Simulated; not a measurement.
# How the atoms sit in BaIn₂

BaIn₂ (space group Imma, No. 74), a = 5.335 Å, b = 8.623 Å and c = 8.702 Å. This is the relaxed structure, by PBE.

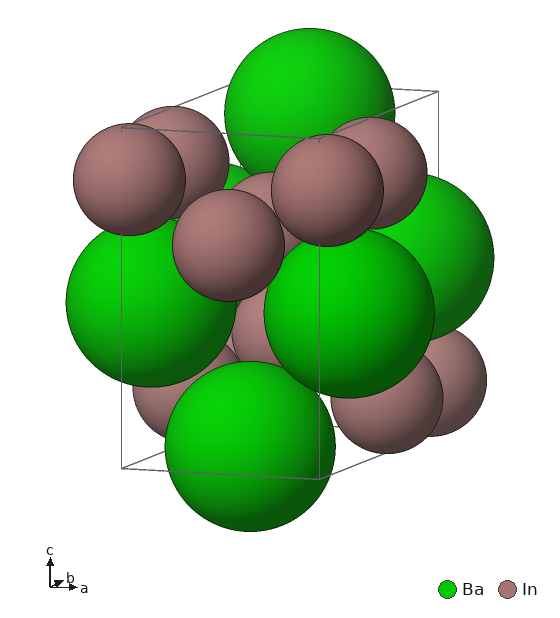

Balls are drawn so that nearest neighbours touch.

Around each Ba lie twelve In and four Ba, twelve at 3.59–3.95 Å and four at 4.39–4.44 Å. Each In has six Ba and four In neighbours, 3.04–3.95 Å away.

The conventional cell holds 4 formula units in 400.4 Å³, which makes a density of 6.09 g/cm³. The structure is taken as given: this run doesn't tell whether it is the form that the compound takes at room conditions.

Measured cost: 81 s on 1 thread of AMD EPYC 9R45 (Zen 5), shared host (cell relaxation, PBE, BaIn2, 6 atoms, k-mesh 9×9×9, cutoff 420 eV).
